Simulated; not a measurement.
Input of the run:

```
crystal:
  lattice:
    - [5.4294180016, 0.0, 0.0]
    - [-2.7147090008, 4.7020139171, 0.0]
    - [0.0, 0.0, 27.1910283954]
  atoms:
    - { symbol: Na, position: [0.3333333333, 0.6666666667, 0.2716273591] }
    - { symbol: Tl, position: [0.0, 0.0, 0.3150507739] }
    - { symbol: Tl, position: [0.6666666667, 0.3333333333, 0.3490311668] }
    - { symbol: Na, position: [0.3333333333, 0.6666666667, 0.3943283707] }
    - { symbol: Na, position: [0.0, 0.0, 0.4384499878] }
    - { symbol: Tl, position: [0.6666666667, 0.3333333333, 0.4812191313] }
    - { symbol: Tl, position: [0.3333333333, 0.6666666667, 0.5187808743] }
    - { symbol: Na, position: [0.0, 0.0, 0.5615500138] }
    - { symbol: Na, position: [0.6666666667, 0.3333333333, 0.6056716275] }
    - { symbol: Tl, position: [0.3333333333, 0.6666666667, 0.6509688323] }
    - { symbol: Tl, position: [0.0, 0.0, 0.6849492223] }
    - { symbol: Na, position: [0.6666666667, 0.3333333333, 0.7283726401] }
basis:
  ecutwfc: 420
kpoints:
  mp_grid: { grid: [9, 9, 1] }
  band_path:
    path:
      - [0.5, 0, 0]
      - [0, 0, 0]
      - [0.3333333333333, 0.3333333333333, 0]
      - [0.5, 0, 0]
    npoints: 12
hamiltonian:
  xc: pbe
scf:
  occupations: { method: gaussian, width: 0.1 }
  n_extra_bands: 30
output:
  forces: true
  eigenvalues: true
  populations: true
  fatbands: true
  write_density: true
  write_potential: true
  elf: true
  volumetric_format: npy
efield:
  axis: 3
  dipole_correction: true
  ramp_width: 0.04
```

Command:
```bash
dft run input.yaml --threads 4 --pin off --max-ram 10240MiB --backend cpu --events-out ev --progress --plain --runs-dir out
```

What does the potential across the slab give for the work function?

The work function is 2.55 eV, the same on both faces. The two vacuum levels agree, so the slab has no net dipole along its normal. The outermost atoms are 12.4 Å apart, which leaves 14.8 Å of vacuum in a cell 27.2 Å high.

Spin-orbit coupling is left out, which matters for Tl.

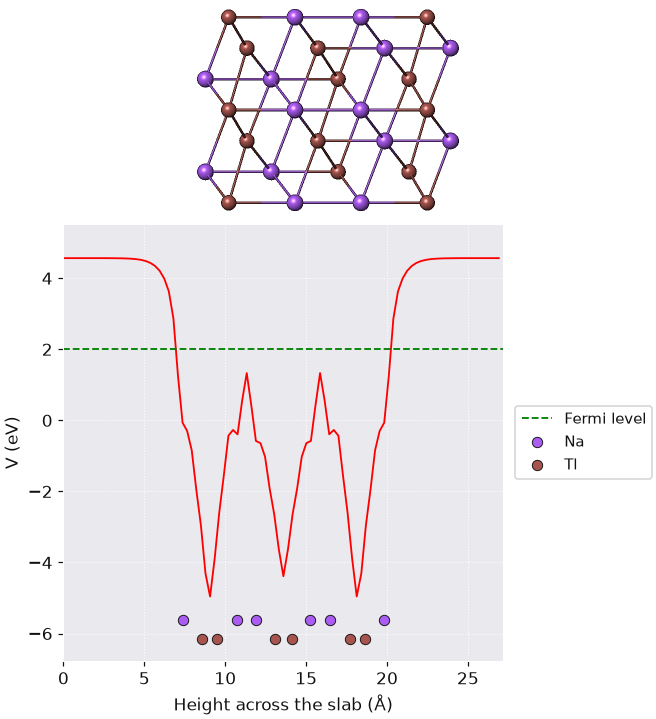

Plane-averaged electrostatic potential energy of an electron across the slab; circles at the bottom mark the heights of the atoms. The structure is drawn too.

Cost: the PBE single point behind this (12 atoms in its input) needed 33 s on 4 threads of AMD EPYC 9R45 (Zen 5), with a peak memory of 2.7 GiB. The host was shared with other jobs. The program was a development build.
